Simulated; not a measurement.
**NaCl (Fm-3m): V_Na, q = +1**

Aim: the structure, spin and electronic states of V_Na in NaCl (Fm-3m) with charge +1. The model is a cell of 54 host atoms with 1 Na taken out.

Calculated with an electronic-structure code; plane-wave PAW DFT, PBEsol; relaxation and single points of a defect supercell at fixed charge in a uniform background.

## (1) The structure

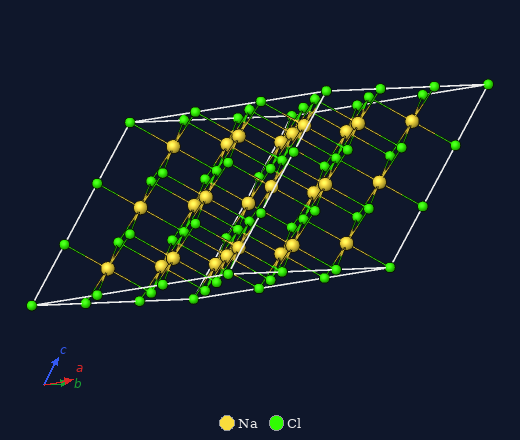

Start, viewed from a free direction; sodium yellow, chlorine green. Bonds to atoms that aren't drawn are left out. Some periodic images of atoms are drawn too.

The cell holds 53 atoms: 26 Na and 27 Cl. Its edges and angles: a = 11.883 Å, b = 11.883 Å, c = 11.883 Å, α = 60.0°, β = 60.0°, γ = 60.0°. It derives from NaCl (space group Fm-3m). Nearest the centre at fractional (0.667, 0.667, 0.333): Cl28 at 2.80 Å, Cl44 at 2.80 Å, Cl32 at 2.80 Å, Cl46 at 2.80 Å, Cl34 at 2.80 Å, Cl50 at 2.80 Å, Na35 at 3.96 Å, Na39 at 3.96 Å. The cell carries charge +1.

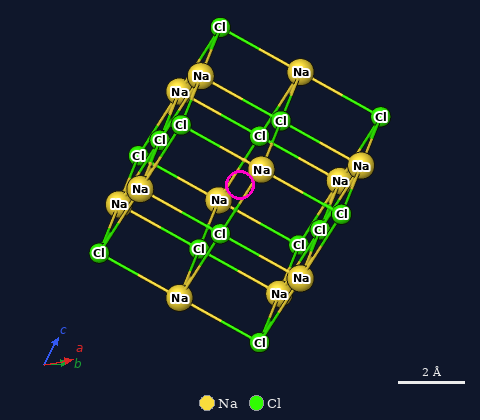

The atoms within 5 Å of the centre. A ring marks the centre wherever it is empty.

As a file:

```xyz
53
Lattice="0.0000 8.4029 8.4029 8.4029 0.0000 8.4029 8.4029 8.4029 0.0000" Properties=species:S:1:pos:R:3 pbc="T T T"
Na    0.0000    0.0000    0.0000
Cl    2.8010    2.8010    2.8010
Na    2.8010    2.8010    0.0000
Cl    5.6019    5.6019    2.8010
Na    5.6019    5.6019    0.0000
Cl    8.4029    8.4029    2.8010
Na    2.8010    0.0000    2.8010
Cl    5.6019    2.8010    5.6019
Na    5.6019    2.8010    2.8010
Cl    8.4029    5.6019    5.6019
Na    8.4029    5.6019    2.8010
Cl   11.2038    8.4029    5.6019
Na    5.6019    0.0000    5.6019
Cl    8.4029    2.8010    8.4029
Na    8.4029    2.8010    5.6019
Cl   11.2038    5.6019    8.4029
Na   11.2038    5.6019    5.6019
Cl   14.0048    8.4029    8.4029
Na    0.0000    2.8010    2.8010
Cl    2.8010    5.6019    5.6019
Na    2.8010    5.6019    2.8010
Cl    5.6019    8.4029    5.6019
Na    5.6019    8.4029    2.8010
Cl    8.4029   11.2038    5.6019
Na    2.8010    2.8010    5.6019
Cl    5.6019    5.6019    8.4029
Na    5.6019    5.6019    5.6019
Cl    8.4029    8.4029    8.4029
Na    8.4029    8.4029    5.6019
Cl   11.2038   11.2038    8.4029
Na    5.6019    2.8010    8.4029
Cl    8.4029    5.6019   11.2038
Na    8.4029    5.6019    8.4029
Cl   11.2038    8.4029   11.2038
Na   11.2038    8.4029    8.4029
Cl   14.0048   11.2038   11.2038
Na    0.0000    5.6019    5.6019
Cl    2.8010    8.4029    8.4029
Na    2.8010    8.4029    5.6019
Cl    5.6019   11.2038    8.4029
Na    5.6019   11.2038    5.6019
Cl    8.4029   14.0048    8.4029
Na    2.8010    5.6019    8.4029
Cl    5.6019    8.4029   11.2038
Na    5.6019    8.4029    8.4029
Cl    8.4029   11.2038   11.2038
Na    8.4029   11.2038    8.4029
Cl   11.2038   14.0048   11.2038
Na    5.6019    5.6019   11.2038
Cl    8.4029    8.4029   14.0048
Cl   11.2038   11.2038   14.0048
Na   11.2038   11.2038   11.2038
Cl   14.0048   14.0048   14.0048
```

The host's dielectric constants go in as inputs: 2.56 for the electrons alone, 6.02 with the ions, from a response run on this crystal (DFPT, PBEsol) at that run's own cell.

The cell's shortest repeat is 11.9 Å.

## (2) Relaxing the atoms, PBEsol

Each atom starts 0.05 Å or so off its site in a random direction: a symmetric start keeps its symmetry, and would miss off-centre moves and Jahn–Teller distortions. Forces are taken at one point at (¼, ¼, ¼). The cell holds 1 electron fewer than the neutral one, with a uniform background that keeps it neutral on the whole.

A first try with fixed occupations did not converge (60 cycles in all, 36 s). This run has a Fermi–Dirac width of 0.01 eV.

The input, qp1.relax_smeared/input.yaml:

```yaml
crystal:
  lattice:
    - [0.0, 2.80096063, 2.80096063]
    - [2.80096063, 0.0, 2.80096063]
    - [2.80096063, 2.80096063, 0.0]
  atoms:
    - { symbol: Na, position: [0.0, 0.0, 0.0] }
    - { symbol: Cl, position: [0.5, 0.5, 0.5] }
  supercell: [3, 3, 3]
  defects: [{ vacancy: 50 }]
total_charge: 1
basis:
  ecutwfc: 420
  xc_grid: 2
hamiltonian:
  xc: pbesol
  pseudopotentials: { kind: paw, paw: { folder: soft_1 }, xc_functional: pbe }
kpoints:
  mp_grid: { grid: [1, 1, 1], shift: [0.25, 0.25, 0.25] }
scf:
  occupations: { method: fermi_dirac, width: 0.01 }
  max_iter: 60
output:
  forces: true
  charged_corrections: { epsilon: 2.56, static_epsilon: 6.02 }
relax:
  f_tol: 0.02
  max_steps: 80
  random_displacement: { amplitude: 0.05, seed: 6413 }
checkpoint:
  write: "../qp1.relax_smeared.run"
  compress: false
  write_wavefunctions: true
  write_every: 100000
```

On the command line:

```console
> dft run input.yaml --threads 4 --pin off --max-ram 15073MiB --backend cpu --events-out ev --progress --plain --runs-dir out
```

Numbers of over 12 decimals in the logs are rounded to 6 here.

Log:

```text
[... repeated set-up lines and file paths are left out, and long positions are rounded to six places ...]
Engine: dft, x86_64-unknown-linux-gnu
Pseudopotentials: kind: paw
Pseudopotential: Na, paw, valence charge 9, recommended cutoff 420 eV (normal), soft_1/Na.paw
Pseudopotential: Cl, paw, valence charge 7, recommended cutoff 420 eV (normal), soft_1/Cl.paw
Functional definition: PBEsol
  exchange = pbesol_x
  correlation = pbesol_c
Crystal: 53 atoms, lattice volume = 1186.628 Å³
Basis set: ecut = 420 eV, 23289 PW (Γ), exchange–correlation on 160×160×160 points (8 copies of the dense FFT grid, shifted against one another)
Bands: 264, of which v1, the nominal top of the filled ones, is band 211 counted from 1 (210 counted from 0)
Symmetry: 1 space group operations
k-points: 1
Non-local potential: Na, projectors of the file, l = 0: 3, l = 1: 2, l = 2: 1
Non-local potential: Cl, projectors of the file, l = 0: 2, l = 1: 2, l = 2: 1
PAW form: soft (Blöchl's): semilocal exchange-correlation on the pseudo side does not see the compensation charge
PAW frozen core: Na, regenerated for the run's functional, and the local potential with it (the file was generated under x = pbe(κ = 0.804, μ = 0.219515), c = pbe(β = 0.066725))
PAW frozen core: Cl, regenerated for the run's functional, and the local potential with it (the file was generated under x = pbe(κ = 0.804, μ = 0.219515), c = pbe(β = 0.066725))
PAW one-centre angular grid: Na, 110 points (default); XC on 64 Gauss nodes
PAW one-centre angular grid: Cl, 110 points (default); XC on 64 Gauss nodes
Initial density: superposition of atomic densities (chi_scale 0.1, normalization cell, long waves kept (reshape's long-wave potential 0.27 eV rms))
Initial wavefunctions: pseudopotential atomic-orbital guess
Functional: x = pbesol(κ = 0.804, μ = 0.123457), c = pbesol(β = 0.046)
SCF iter   1: F=—  HF=-67139.093505 eV  |F-HF|=—  |Δ(HF+E_count)|=         —  Δρ=7.85e-2  dr2=6.81e1  ethr=3.10e-3  ⟨swp⟩=6.0  Hψ=964  notcnv=0  defer=35
preconditioner: auto → Resta (q_TF=auto, 2.296 Å⁻¹)  ε∞=3.0  [insulator: Δε(μ)=0.054 eV  Ē_g=11.121 eV  σ=0.010 eV  W_gap=0.87  n_scr=258 (ndim 8)  ℏωp=15.8 eV  f_vac=0.005  D(μ)=26.05/eV (n_scr^D=168)  ε∞_Penn≈3.0]
SCF iter   2: F=—  HF=-67112.802642 eV  |F-HF|=—  |Δ(HF+E_count)|=    2.63e1  Δρ=2.99e-2  dr2=1.78e1  ethr=3.10e-3  ⟨swp⟩=3.0  Hψ=534  notcnv=0  defer=43
SCF iter   3: F=—  HF=-67108.169079 eV  |F-HF|=—  |Δ(HF+E_count)|=    4.63e0  Δρ=1.43e-2  dr2=3.51e0  ethr=3.10e-3  ⟨swp⟩=4.0  Hψ=507  notcnv=0  defer=43
SCF iter   4: F=—  HF=-67107.536227 eV  |F-HF|=—  |Δ(HF+E_count)|=   6.33e-1  Δρ=7.81e-3  dr2=9.74e-1  ethr=8.32e-4  ⟨swp⟩=3.0  Hψ=231  notcnv=0  defer=43
SCF iter   5: F=—  HF=-67107.411392 eV  |F-HF|=—  |Δ(HF+E_count)|=   1.25e-1  Δρ=5.45e-3  dr2=4.17e-1  ethr=2.31e-4  ⟨swp⟩=3.0  Hψ=322  notcnv=0  defer=43
SCF iter   6: F=—  HF=-67107.380908 eV  |F-HF|=—  |Δ(HF+E_count)|=   3.05e-2  Δρ=4.27e-3  dr2=4.83e-1  ethr=9.89e-5  ⟨swp⟩=2.0  Hψ=230  notcnv=0  defer=43
SCF iter   7: F=—  HF=-67107.368815 eV  |F-HF|=—  |Δ(HF+E_count)|=   1.21e-2  Δρ=1.05e-3  dr2=2.04e-2  ethr=9.89e-5  ⟨swp⟩=1.0  Hψ=221  notcnv=0  defer=43
SCF iter   8: F=—  HF=-67107.371363 eV  |F-HF|=—  |Δ(HF+E_count)|=   2.55e-3  Δρ=1.22e-3  dr2=3.32e-2  ethr=4.83e-6  ⟨swp⟩=3.0  Hψ=322  notcnv=0  defer=43
SCF iter   9: F=—  HF=-67107.370707 eV  |F-HF|=—  |Δ(HF+E_count)|=   6.56e-4  Δρ=6.68e-4  dr2=7.09e-3  ethr=4.83e-6  ⟨swp⟩=1.0  Hψ=304  notcnv=0  defer=43
SCF iter  10: F=—  HF=-67107.371290 eV  |F-HF|=—  |Δ(HF+E_count)|=   5.83e-4  Δρ=1.90e-4  dr2=1.04e-3  ethr=1.68e-6  ⟨swp⟩=1.0  Hψ=221  notcnv=0  defer=43
SCF iter  11: F=—  HF=-67107.371338 eV  |F-HF|=—  |Δ(HF+E_count)|=   4.81e-5  Δρ=7.24e-5  dr2=1.20e-4  ethr=2.47e-7  ⟨swp⟩=2.0  Hψ=222  notcnv=0  defer=43
SCF iter  12: F=—  HF=-67107.371345 eV  |F-HF|=—  |Δ(HF+E_count)|=   7.13e-6  Δρ=7.97e-5  dr2=1.88e-4  ethr=2.85e-8  ⟨swp⟩=2.0  Hψ=263  notcnv=0  defer=43
SCF iter  13: F=—  HF=-67107.371341 eV  |F-HF|=—  |Δ(HF+E_count)|=   4.31e-6  Δρ=2.52e-5  dr2=1.37e-5  ethr=2.85e-8  ⟨swp⟩=1.0  Hψ=221  notcnv=0  defer=43
SCF iter  14: F=—  HF=-67107.371340 eV  |F-HF|=—  |Δ(HF+E_count)|=   6.62e-7  Δρ=1.90e-5  dr2=1.29e-5  ethr=2.37e-9  ⟨swp⟩=4.0  Hψ=650  notcnv=0
SCF iter  15: F=-67107.371339 eV  HF=-67107.371340 eV  |F-HF|=5.08e-7  |Δ(HF+E_count)|=   4.36e-7  Δρ=6.01e-6  dr2=8.39e-7  ethr=2.37e-9  ⟨swp⟩=2.0  Hψ=574  notcnv=0
SCF 1 converged in 15 iterations: F = -67107.371339 eV  dr2 = 8.39e-7
  greatest PAW one-centre occupation: 0.999 electrons in one spin orbital (limit 2), on the Na atom at site 34 (counted from 0), in its partial waves of l = 0
relax step   1: F+E_penalty+E_count = -67107.37133932 eV  Δ(F+E_penalty+E_count) = +0.000e0 eV  max|allowed force component| = 2.039e-1 eV/Å  Δτ_max = 0.0000 Å  (15 SCF iters, dr2 threshold 1.00e-5 eV, accepted)
[... the SCF cycles and remarks between the steps are left out from here to the last step ...]
relax step   2: F+E_penalty+E_count = -67107.54065697 eV  Δ(F+E_penalty+E_count) = -1.693e-1 eV  max|allowed force component| = 8.584e-2 eV/Å  Δτ_max = 0.1165 Å  (17 SCF iters, dr2 threshold 2.60e-6 eV, accepted)
relax step   3: F+E_penalty+E_count = -67107.57676529 eV  Δ(F+E_penalty+E_count) = -3.611e-2 eV  max|allowed force component| = 1.237e-2 eV/Å  Δτ_max = 0.0549 Å  (18 SCF iters, dr2 threshold 4.61e-7 eV, accepted)
iter 1 solved again at ethr=6.20e-11 eV; its pass at ethr=3.10e-3 eV (dr2=2.62e-7 eV) is discarded
SCF iter   1: F=—  HF=-67107.576872 eV  |F-HF|=—  |Δ(HF+E_count)|=         —  Δρ=2.94e-6  dr2=2.64e-7  ethr=6.20e-11  ⟨swp⟩=1.0  Hψ=734  notcnv=0  defer=43
SCF iter   2: F=—  HF=-67107.576765 eV  |F-HF|=—  |Δ(HF+E_count)|=   1.06e-4  Δρ=3.00e-6  dr2=1.70e-7  ethr=6.20e-11  ⟨swp⟩=2.0  Hψ=433  notcnv=0  defer=43
SCF iter   3: F=—  HF=-67107.576765 eV  |F-HF|=—  |Δ(HF+E_count)|=   2.07e-8  Δρ=1.96e-6  dr2=1.16e-7  ethr=4.02e-11  ⟨swp⟩=1.0  Hψ=221  notcnv=0  defer=43
SCF iter   4: F=-67107.576765 eV  HF=-67107.576765 eV  |F-HF|=7.22e-8  |Δ(HF+E_count)|=   1.18e-9  Δρ=1.69e-6  dr2=8.15e-8  ethr=2.37e-11  ⟨swp⟩=4.0  Hψ=589  notcnv=0
SCF 4 converged in 4 iterations: F = -67107.576765 eV  dr2 = 8.15e-8
relax step   4: F+E_penalty+E_count = -67107.57676540 eV  Δ(F+E_penalty+E_count) = -1.125e-7 eV  max|allowed force component| = 1.239e-2 eV/Å  Δτ_max = 0.0000 Å  (4 SCF iters, accepted)
NSCF: frozen V_eff on 1 k-points
the band table was solved once a step of the walk had ended and its energy, with any forces and stress, was formed, with the checks that follow a solve (1222 applications of the Hamiltonian). They found nothing against the state; [...]
SCF converged after 4 iterations
Free energy (F): -67107.576765 eV
Harris-Foulkes:  -67107.576765 eV  (|F-HF|=7.22e-8)
Internal energy: -67107.548104 eV  (E = F + TS)
E sigma→0 (E₀):  -67107.562435 eV
Entropy (-TS):   -0.028661 eV (-0.541 meV/atom)
Fermi energy:    0.937211 eV
--- Per-component energies (eV) ---
  E_band       = -6131.014998
  E_kinetic    = 7074.173692
  E_local      = -44338.534691  (includes V_loc(G=0)·N_el)
  E_nonlocal   = 8100.658975
  E_hartree    = 15010.844137
  E_xc         = -3824.532025
  E_vxc        = -4364.392071  (∫ρ·V_xc dr)
  E_paw        = -24695.124774  (= ΣΔE_a)
  E_vpaw       = -2624.615719  (= ΣTr[D̂ρ^β])
  E_aug_tail   = 0.003491  (compensation charges beyond the density's cutoff)
  E_ewald      = -24438.576618
  E_core_change = 3.539709  (= ΣΔE_core)
  E_smearing   = -0.028661  (= −TS)
  E_closure    = 0.000000  (closes the sum)
  E_deformation_potential = 10.017743  (in the stress; not in F)
  Σ components = -67107.576765   (vs F -67107.576765, Δ=0.00e0)
--- Forces (eV/Å), atoms counted from 1 ---
  atom   1  Na     0.00008762    -0.00146120     0.01009614
  atom   2  Cl     0.00084452     0.00375923    -0.00013200
  [... 25 atoms left out ...]
  atom  28  Cl     0.00007642    -0.00326622    -0.00274968
  [... 3 atoms left out ...]
  atom  32  Cl     0.00506121    -0.00019463     0.00252399
  atom  33  Na     0.00444320     0.00000664    -0.00284158
  atom  34  Cl     0.00384967    -0.00425499    -0.00412539
  atom  35  Na    -0.00238038     0.00227354     0.00160056
  [... 8 atoms left out ...]
  atom  44  Cl    -0.00397613     0.00528602    -0.00040324
  [... 1 atom left out ...]
  atom  46  Cl    -0.00239778     0.00224616     0.00224949
  atom  47  Na    -0.00002783    -0.00043142    -0.00069046
  [... 2 atoms left out ...]
  atom  50  Cl    -0.00176759    -0.00068668     0.00672396
  [... 1 atom left out ...]
  atom  52  Na     0.00086713    -0.00319313    -0.00472797
  [... 1 atom left out ...]
  max |Σ_I F_I| component: 2.43e-5 eV/Å
--- Charged-cell corrections in eV (Makov–Payne, q = +1.000 e, ε = 6.020) ---
  F (periodic)     = -67107.576765  (uncorrected; the corrections below are reported, never added to it)
  E_corr1          = +0.326282  (monopole, q²α_M/2εL)
  F Makov-Payne    = -67107.250483  (F + E_corr1; no measured alignment; for a localised charge, not one spread in a band: unchecked)
  no potential alignment in this run, which stands beside a crystal: run the host's input off dft write-host-input, and read the two finished runs by dft place-levels (neither reads a slab, a wire or a sheet, whose cell leaves a vacuum)
--- Band table (eV) ---
  k-point 0: bands = ["-47.5589", "-47.5585", "-47.5571", "-47.5571", [... 256 left out ...] "10.9071", "10.9092", "10.9108", "10.9163"]
--- Relaxed structure (4 steps of the walk, 4 accepted, 0 SCFs on fresh bases) ---
  F+E_penalty+E_count = -67107.57676540 eV   max|allowed force component| = 1.239e-2 eV/Å
  atoms:
    - { symbol: Na, position: [0.001798, 0.001304, -0.000801] }
    - { symbol: Cl, position: [0.167108, 0.167043, 0.166740] }
    [... 25 atoms left out ...]
    - { symbol: Cl, position: [0.494828, 0.494215, 0.505601] }
    [... 3 atoms left out ...]
    - { symbol: Cl, position: [0.494648, 0.839273, 0.160161] }
    - { symbol: Na, position: [0.337539, 0.666655, 0.332708] }
    - { symbol: Cl, position: [0.494999, 0.839132, 0.505630] }
    - { symbol: Na, position: [0.337971, 0.666923, 0.662142] }
    [... 8 atoms left out ...]
    - { symbol: Cl, position: [0.839633, 0.494442, 0.160281] }
    [... 1 atom left out ...]
    - { symbol: Cl, position: [0.839724, 0.494267, 0.505843] }
    - { symbol: Na, position: [0.667247, 0.337813, 0.662171] }
    [... 2 atoms left out ...]
    - { symbol: Cl, position: [0.839527, 0.838994, 0.160929] }
    [... 1 atom left out ...]
    - { symbol: Na, position: [0.667546, 0.666830, 0.663114] }
    [... 1 atom left out ...]
```

The job ended after 52 s (4 threads of Intel Xeon Platinum 8559C (Emerald Rapids), shared host; peak memory 2 GiB).

The steps of the relaxation:

| step | energy less that of the first step (eV) | largest force component (eV/Å) |
| --- | --- | --- |
| 1 | 0.0000 | 0.2039 |
| 2 | -0.1693 | 0.0858 |
| 3 | -0.2054 | 0.0124 |
| 4 | -0.2054 | 0.0124 |

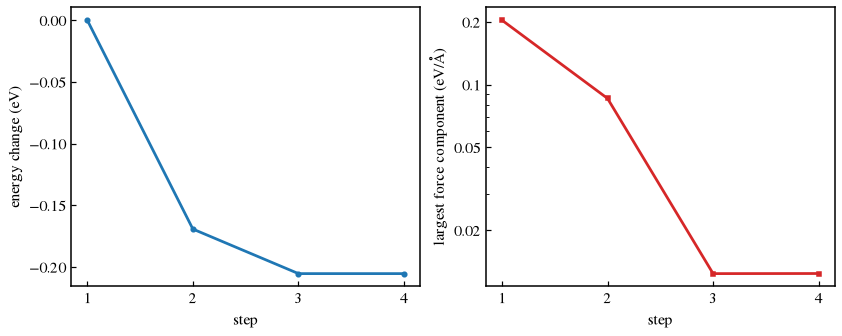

Energy and largest force along the relaxation.

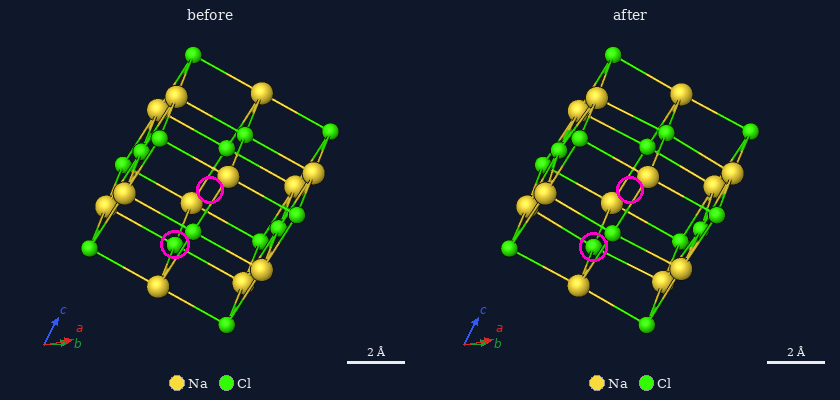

Before and after: the atoms that start within 5 Å of the centre. Cl32, which moves most, is ringed if it is among them. A ring with no atom in it marks the empty centre.

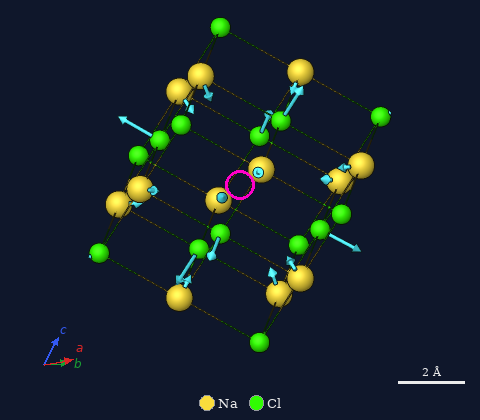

Displacements in the relaxation from the typed sites near the centre, exaggerated, the mean shift taken out; the longest in the cell stands for 0.10 Å. A ring marks the centre wherever it is empty.

The atoms that moved most (Å, from the sites as typed, ahead of the random displacement, the mean shift of all atoms taken out):

| atom | dx | dy | dz | length |
| --- | --- | --- | --- | --- |
| Cl32 | -0.004 | -0.102 | -0.001 | 0.102 |
| Cl46 | 0.002 | 0.101 | 0.000 | 0.101 |
| Cl44 | -0.099 | -0.003 | 0.001 | 0.099 |
| Cl28 | 0.000 | 0.002 | -0.098 | 0.098 |
| Cl34 | 0.097 | 0.003 | 0.001 | 0.097 |
| Cl50 | 0.001 | 0.002 | 0.094 | 0.094 |
| Na9 | 0.038 | -0.037 | 0.002 | 0.053 |
| Na21 | -0.037 | 0.037 | -0.001 | 0.052 |

The largest force component ends at 0.0124 eV/Å, within the tolerance of 0.02 eV/Å. The energy fell by 0.21 eV, counted from the randomly displaced start.

The atoms nearest to the centre after the run:

| atom | distance (Å) |
| --- | --- |
| Cl28 | 2.893 |
| Cl34 | 2.897 |
| Cl50 | 2.901 |
| Cl32 | 2.901 |
| Cl44 | 2.901 |
| Cl46 | 2.904 |
| Na21 | 3.907 |
| Na35 | 3.907 |
| Na47 | 3.908 |
| Na9 | 3.910 |
| Na37 | 3.912 |
| Na33 | 3.915 |
| Na13 | 3.916 |
| Na45 | 3.921 |
| Na49 | 3.923 |
| Na39 | 3.924 |

(Continued in part 2 of 2.)

[Logs are printed without paths, hosts, clocks, repeated set-up lines and the standing remarks that a program may print on its own settings, such as how far it seeks lower states.]

[Hosts, paths, dates, database ids (printed as entryN), source tags and the programs' standing remarks are cut or masked in the printed files.]

[A defect's name tells the site on which it was built; relaxed atoms can leave that site.]

[For some hosts the program warned that the k-mesh of the response run may be too coarse for force constants and the static dielectric constant; such warnings are not shown here.]
